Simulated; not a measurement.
**Geometry relaxation, with input and output: K$_{2}$TiF$_{6}$ (part 1 of 2)**

The run: geometry relaxation of K$_{2}$TiF$_{6}$ (P-3m1, 9 atoms in the cell). Method and program: DFT PBEsol, scalar-relativistic, plane waves, PAW, no spin polarisation.

The structure derives from an entry of the Crystallography Open Database. Figures and captions count atoms from 1; the log counts them from 0 in places.

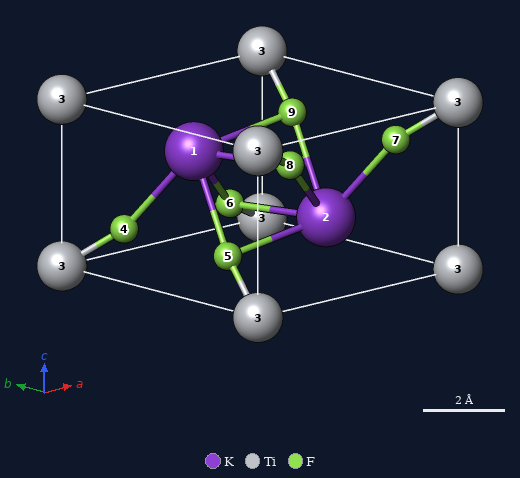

*The structure as given in the input (ball-and-stick view of the cell of the calculation, seen at an oblique angle; atoms are numbered from 1 in the order of the input).*

Input:
```yaml
crystal:
  lattice:
    - [5.716391225, 0.0, 0.0]
    - [-2.8581956125, 4.9505400188, 0.0]
    - [0.0, 0.0, 4.6273089987]
  atoms:
    - { symbol: K, position: [0.3333333333, 0.6666666667, 0.6954984406] }
    - { symbol: K, position: [0.6666666667, 0.3333333333, 0.3045015594] }
    - { symbol: Ti, position: [0.0, 0.0, 0.0] }
    - { symbol: F, position: [0.1572976747, 0.8427023253, 0.2254961253] }
    - { symbol: F, position: [0.1572976747, 0.3145953494, 0.2254961253] }
    - { symbol: F, position: [0.6854046506, 0.8427023253, 0.2254961253] }
    - { symbol: F, position: [0.8427023253, 0.1572976747, 0.7745038747] }
    - { symbol: F, position: [0.3145953494, 0.1572976747, 0.7745038747] }
    - { symbol: F, position: [0.8427023253, 0.6854046506, 0.7745038747] }
basis:
  ecutwfc: 420
kpoints:
  mp_grid: { grid: [6, 6, 6] }
hamiltonian:
  xc: pbesol
scf:
  occupations: { method: gaussian, width: 0.02 }
output:
  forces: true
  stress: true
  eigenvalues: true
  write_density: true
  write_potential: true
  elf: true
  volumetric_format: npy
relax:
  adjacent_minimum: "off"
  f_tol: 0.005
  max_steps: 80
  cell: { stress_tol: 0.05 }
```

Command:
```bash
dft run input.yaml --threads 4 --pin off --max-ram 10240MiB --backend cpu --events-out ev --progress --plain --runs-dir out
```

Output:
```
Engine: dft, x86_64-unknown-linux-gnu
Pseudopotentials: kind: paw
Pseudopotential: K, paw, valence charge 9, recommended cutoff 420 eV (normal), K.paw
Pseudopotential: Ti, paw, valence charge 12, recommended cutoff 420 eV (normal), Ti.paw
Pseudopotential: F, paw, valence charge 7, recommended cutoff 420 eV (normal), F.paw
Functional definition: PBEsol
  exchange = pbesol_x
  correlation = pbesol_c
Crystal: 9 atoms, lattice volume = 130.949 Å³
Basis set: ecut = 420 eV, 2607 PW (Γ), exchange–correlation on 80×80×64 points (8 copies of the dense FFT grid, shifted against one another)
Bands: 45, of which v1, the nominal top of the filled ones, is band 36 counted from 1 (35 counted from 0)
Symmetry: 12 space group operations
Space group: P-3m1 (ITA 164), of the structure as read, at distance tolerance 5.1e-5 Å
k-points: 34 of 216
Non-local potential: K, projectors of the file, l = 0: 3, l = 1: 2, l = 2: 2
Non-local potential: Ti, projectors of the file, l = 0: 3, l = 1: 2, l = 2: 3, l = 3: 1
Non-local potential: F, projectors of the file, l = 0: 2, l = 1: 2, l = 2: 1
PAW form: soft (Blöchl's): semilocal exchange-correlation on the pseudo side does not see the compensation charge
PAW frozen core: K, regenerated for the run's functional, and the local potential with it (the file was generated under x = pbe(κ = 0.804, μ = 0.2195149727645171), c = pbe(β = 0.06672455060314922))
PAW frozen core: Ti, regenerated for the run's functional, and the local potential with it (the file was generated under x = pbe(κ = 0.804, μ = 0.2195149727645171), c = pbe(β = 0.06672455060314922))
PAW frozen core: F, regenerated for the run's functional, and the local potential with it (the file was generated under x = pbe(κ = 0.804, μ = 0.2195149727645171), c = pbe(β = 0.06672455060314922))
PAW one-centre angular grid: K, 110 points (default); XC on 64 Gauss nodes
PAW one-centre angular grid: Ti, 590 points (default); XC on 64 Gauss nodes
PAW one-centre angular grid: F, 110 points (default); XC on 64 Gauss nodes
Initial density: superposition of atomic densities (neutral atoms: chi_scale 0, normalization atom), corrected by the library's trained network
Initial wavefunctions: pseudopotential atomic-orbital guess
Functional: x = pbesol(κ = 0.804, μ = 0.12345679012345678), c = pbesol(β = 0.046)
SCF iter   1: F=—  HF=-10321.341657 eV  |F-HF|=—  |Δ(HF+E_count)|=         —  Δρ=1.34e-2  dr2=1.61e-1  ethr=1.77e-3  ⟨swp⟩=7.2  Hψ=6880  notcnv=0  defer=2
preconditioner: auto → Resta (q_TF=auto, 2.469 Å⁻¹)  ε∞=3.7  [insulator: Δε(μ)=4.794 eV  Ē_g=15.763 eV  σ=0.020 eV  W_gap=1.00  n_scr=26 (ndim 8)  ℏωp=26.0 eV  f_vac=0.077  D(μ)=0.00/eV (n_scr^D=0)  ε∞_Penn≈3.7]
SCF iter   2: F=—  HF=-10321.307241 eV  |F-HF|=—  |Δ(HF+E_count)|=   3.44e-2  Δρ=5.07e-3  dr2=2.96e-2  ethr=2.24e-4  ⟨swp⟩=2.0  Hψ=2887  notcnv=0  defer=123
SCF iter   3: F=—  HF=-10321.301250 eV  |F-HF|=—  |Δ(HF+E_count)|=   5.99e-3  Δρ=1.24e-3  dr2=1.59e-3  ethr=4.11e-5  ⟨swp⟩=3.0  Hψ=2298  notcnv=0  defer=123
SCF iter   4: F=—  HF=-10321.301121 eV  |F-HF|=—  |Δ(HF+E_count)|=   1.29e-4  Δρ=4.25e-4  dr2=1.64e-4  ethr=2.22e-6  ⟨swp⟩=2.0  Hψ=2767  notcnv=0  defer=123
SCF iter   5: F=—  HF=-10321.301180 eV  |F-HF|=—  |Δ(HF+E_count)|=   5.89e-5  Δρ=5.68e-5  dr2=3.75e-6  ethr=2.28e-7  ⟨swp⟩=2.6  Hψ=2743  notcnv=0  defer=123
SCF iter   6: F=—  HF=-10321.301123 eV  |F-HF|=—  |Δ(HF+E_count)|=   5.70e-5  Δρ=1.83e-5  dr2=3.88e-7  ethr=5.21e-9  ⟨swp⟩=2.0  Hψ=2631  notcnv=0  defer=123
SCF iter   7: F=-10321.301123 eV  HF=-10321.301123 eV  |F-HF|=1.77e-8  |Δ(HF+E_count)|=   7.47e-8  Δρ=3.10e-6  dr2=1.33e-8  ethr=1.39e-10  ⟨swp⟩=12.7  Hψ=10074  notcnv=0
SCF 1 converged in 7 iterations: F = -10321.301123 eV  dr2 = 1.33e-8
  greatest PAW one-centre occupation: 0.999 electrons in one spin orbital (limit 2), on the Ti atom at site 2 (counted from 0), in its partial waves of l = 0
relax step   1: F+E_penalty+E_count = -10321.30112299 eV  Δ(F+E_penalty+E_count) = +0.000e0 eV  max|allowed force component| = 4.793e-2 eV/Å  Δτ_max = 0.0000 Å  P = -0.173 GPa  Ω = 130.949 Å³  (7 SCF iters, dr2 threshold 1.00e-7 eV, accepted)
Crystal: 9 atoms, lattice volume = 130.973 Å³
Initial density: handed on by an earlier stage of this run
Initial wavefunctions: those handed on with the density
iter 1 solved again at ethr=7.57e-6 eV; its pass at ethr=3.10e-3 eV (dr2=5.45e-3 eV) is discarded
SCF iter   1: F=—  HF=-10321.304171 eV  |F-HF|=—  |Δ(HF+E_count)|=         —  Δρ=1.63e-3  dr2=5.59e-3  ethr=7.57e-6  ⟨swp⟩=2.4  Hψ=5699  notcnv=0
preconditioner: auto → Resta (q_TF=auto, 2.469 Å⁻¹)  ε∞=3.7  [insulator: Δε(μ)=4.988 eV  Ē_g=15.873 eV  σ=0.020 eV  W_gap=1.00  n_scr=26 (ndim 8)  ℏωp=26.0 eV  f_vac=0.074  D(μ)=0.00/eV (n_scr^D=0)  ε∞_Penn≈3.7]
SCF iter   2: F=—  HF=-10321.302433 eV  |F-HF|=—  |Δ(HF+E_count)|=   1.74e-3  Δρ=6.85e-4  dr2=1.09e-3  ethr=7.57e-6  ⟨swp⟩=2.0  Hψ=2611  notcnv=0
SCF iter   3: F=—  HF=-10321.302088 eV  |F-HF|=—  |Δ(HF+E_count)|=   3.46e-4  Δρ=4.89e-4  dr2=3.39e-4  ethr=1.52e-6  ⟨swp⟩=2.0  Hψ=2516  notcnv=0
SCF iter   4: F=—  HF=-10321.302022 eV  |F-HF|=—  |Δ(HF+E_count)|=   6.57e-5  Δρ=1.60e-4  dr2=3.75e-5  ethr=4.71e-7  ⟨swp⟩=2.4  Hψ=2382  notcnv=0
SCF iter   5: F=—  HF=-10321.301954 eV  |F-HF|=—  |Δ(HF+E_count)|=   6.79e-5  Δρ=3.43e-5  dr2=2.15e-6  ethr=5.21e-8  ⟨swp⟩=2.2  Hψ=2632  notcnv=0
SCF iter   6: F=—  HF=-10321.301956 eV  |F-HF|=—  |Δ(HF+E_count)|=   1.62e-6  Δρ=1.49e-5  dr2=2.04e-7  ethr=2.99e-9  ⟨swp⟩=2.1  Hψ=2374  notcnv=0
SCF iter   7: F=-10321.301956 eV  HF=-10321.301956 eV  |F-HF|=2.09e-8  |Δ(HF+E_count)|=   1.51e-7  Δρ=2.43e-6  dr2=6.64e-9  ethr=2.22e-10  ⟨swp⟩=9.1  Hψ=9634  notcnv=0
SCF 2 converged in 7 iterations: F = -10321.301956 eV  dr2 = 6.64e-9
relax step   2: F+E_penalty+E_count = -10321.30195583 eV  Δ(F+E_penalty+E_count) = -8.328e-4 eV  max|allowed force component| = 1.673e-2 eV/Å  Δτ_max = 0.0185 Å  P = -0.066 GPa  Ω = 130.973 Å³  energy of the carried Pulay correction = -8.668e-5 eV  (7 SCF iters, dr2 threshold 1.60e-7 eV, accepted)
Crystal: 9 atoms, lattice volume = 131.072 Å³
iter 1 solved again at ethr=8.02e-8 eV; its pass at ethr=3.10e-3 eV (dr2=5.77e-5 eV) is discarded
SCF iter   1: F=—  HF=-10321.301780 eV  |F-HF|=—  |Δ(HF+E_count)|=         —  Δρ=3.15e-4  dr2=6.13e-5  ethr=8.02e-8  ⟨swp⟩=2.5  Hψ=6781  notcnv=0
preconditioner: auto → Resta (q_TF=auto, 2.469 Å⁻¹)  ε∞=3.7  [insulator: Δε(μ)=5.008 eV  Ē_g=15.884 eV  σ=0.020 eV  W_gap=1.00  n_scr=26 (ndim 8)  ℏωp=25.9 eV  f_vac=0.074  D(μ)=0.00/eV (n_scr^D=0)  ε∞_Penn≈3.7]
SCF iter   2: F=—  HF=-10321.301701 eV  |F-HF|=—  |Δ(HF+E_count)|=   7.92e-5  Δρ=1.47e-4  dr2=1.35e-5  ethr=8.02e-8  ⟨swp⟩=2.0  Hψ=2075  notcnv=0
SCF iter   3: F=—  HF=-10321.301697 eV  |F-HF|=—  |Δ(HF+E_count)|=   4.21e-6  Δρ=3.25e-5  dr2=1.08e-6  ethr=1.88e-8  ⟨swp⟩=2.0  Hψ=2142  notcnv=0
SCF iter   4: F=—  HF=-10321.301697 eV  |F-HF|=—  |Δ(HF+E_count)|=   1.03e-7  Δρ=1.98e-5  dr2=5.35e-7  ethr=1.50e-9  ⟨swp⟩=2.0  Hψ=2268  notcnv=0
SCF iter   5: F=—  HF=-10321.301696 eV  |F-HF|=—  |Δ(HF+E_count)|=   7.79e-8  Δρ=5.55e-6  dr2=5.09e-8  ethr=7.44e-10  ⟨swp⟩=2.7  Hψ=2602  notcnv=0
SCF iter   6: F=-10321.301696 eV  HF=-10321.301696 eV  |F-HF|=2.63e-9  |Δ(HF+E_count)|=   5.80e-9  Δρ=1.80e-6  dr2=4.22e-9  ethr=2.43e-11  ⟨swp⟩=6.3  Hψ=7429  notcnv=0
SCF 3 converged in 6 iterations: F = -10321.301696 eV  dr2 = 4.22e-9
relax step   3: F+E_penalty+E_count = -10321.30169647 eV  Δ(F+E_penalty+E_count) = +2.594e-4 eV  max|allowed force component| = 2.313e-3 eV/Å  Δτ_max = 0.0026 Å  P = -0.005 GPa  Ω = 131.072 Å³  energy of the carried Pulay correction = -4.496e-4 eV  (6 SCF iters, dr2 threshold 1.75e-8 eV, accepted)
Initial wavefunctions: pseudopotential atomic-orbital guess (no wavefunctions were taken with the density)
iter 1 solved again at ethr=2.58e-8 eV; its pass at ethr=3.10e-3 eV (dr2=1.86e-5 eV) is discarded
SCF iter   1: F=—  HF=-10321.302221 eV  |F-HF|=—  |Δ(HF+E_count)|=         —  Δρ=2.48e-5  dr2=8.60e-8  ethr=2.58e-8  ⟨swp⟩=3.1  Hψ=10823  notcnv=0
preconditioner: auto → Resta (q_TF=auto, 2.469 Å⁻¹)  ε∞=3.7  [insulator: Δε(μ)=5.009 eV  Ē_g=15.885 eV  σ=0.020 eV  W_gap=1.00  n_scr=26 (ndim 8)  ℏωp=25.9 eV  f_vac=0.074  D(μ)=0.00/eV (n_scr^D=0)  ε∞_Penn≈3.7]
SCF iter   2: F=—  HF=-10321.302162 eV  |F-HF|=—  |Δ(HF+E_count)|=   5.88e-5  Δρ=1.25e-5  dr2=2.52e-8  ethr=1.19e-10  ⟨swp⟩=2.0  Hψ=2655  notcnv=0
SCF iter   3: F=—  HF=-10321.302163 eV  |F-HF|=—  |Δ(HF+E_count)|=   8.68e-7  Δρ=4.31e-6  dr2=1.62e-8  ethr=3.50e-11  ⟨swp⟩=2.0  Hψ=2165  notcnv=0
SCF iter   4: F=—  HF=-10321.302163 eV  |F-HF|=—  |Δ(HF+E_count)|=   2.03e-8  Δρ=5.25e-7  dr2=3.01e-10  ethr=2.25e-11  ⟨swp⟩=3.0  Hψ=2980  notcnv=0
SCF iter   5: F=-10321.302163 eV  HF=-10321.302163 eV  |F-HF|=9.82e-11  |Δ(HF+E_count)|=  2.20e-10  Δρ=2.11e-7  dr2=7.85e-11  ethr=1.00e-12  ⟨swp⟩=5.4  Hψ=6339  notcnv=0
SCF 4 converged in 5 iterations: F = -10321.302163 eV  dr2 = 7.85e-11
relax step   4: F+E_penalty+E_count = -10321.30216263 eV  Δ(F+E_penalty+E_count) = -4.662e-4 eV  max|allowed force component| = 2.260e-3 eV/Å  Δτ_max = 0.0000 Å  P = +0.003 GPa  Ω = 131.072 Å³  stress off target by 2.98e-2 GPa  SCF on the basis re-selected at this cell (its energy is not comparable with the rows above)  (5 SCF iters)
```

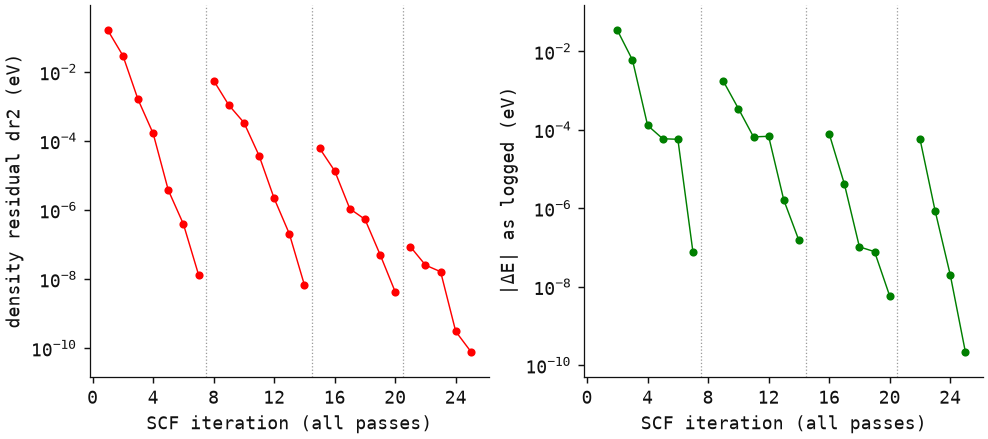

*Convergence of the self-consistent field: density residual dr2 and size of the energy change against the SCF iteration. The dotted lines part the SCF passes of the relaxation: geometry steps, rejected trials and re-solves on a re-selected basis.*

The passes take 7, 7, 6 and 5 iterations.

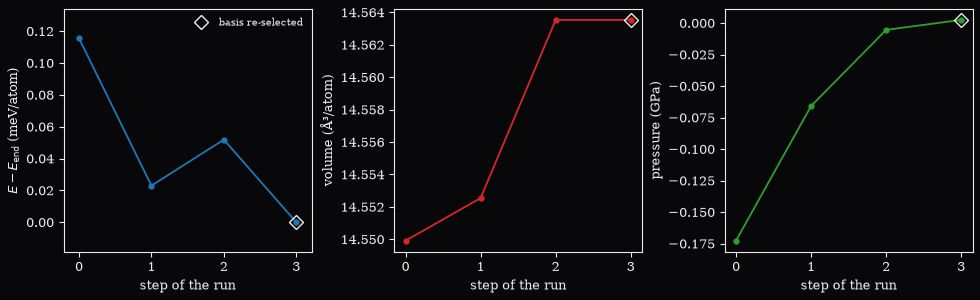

*Progress of the relaxation, step by step (the first geometry is step 0 here and step 1 in the log).*

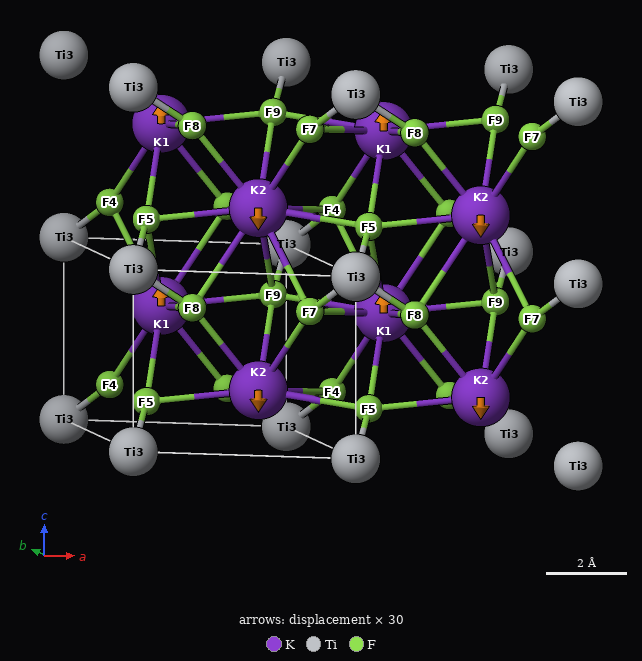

*The starting structure with the displacements (without the part carried along by the change of the cell) as orange arrows, magnified 30 times (ball-and-stick view of the cell of the calculation, repeated 2 × 1 × 2, seen slightly off an axis).*

The largest moves relative to the cell, 0.019 Å, are those of K1 and K2. By element the largest moves are K 0.019 Å, F 0.003 Å. Ti stays in place. The drawn cell changes as follows: a = b 5.716 → 5.713 Å (−0.1 %), c 4.627 → 4.638 Å (+0.2 %); the volume changes by +0.1 %. Among the contacts that change: K1–F4 2.787 → 2.808 Å. The space group stays P-3m1 (No. 164). The energy falls by 0.1 meV per atom in 2 geometry steps. The largest force component goes from 0.048 to 0.0023 eV/Å. Pressure: −0.17 GPa at the start and 0.00 GPa at the end. A last SCF at the same geometry on a re-selected plane-wave basis shifts the energy by −0.1 meV per atom. (Atoms are counted from 1 in the order of the input.)

The PBEsol cell relaxation behind this (9 atoms in its input) took 30 s of wall time on 4 threads of Intel Xeon at 2.5 GHz (Skylake/Cascade Lake), with a peak memory of 0.6 GiB. The host was shared, and the program was a development build.
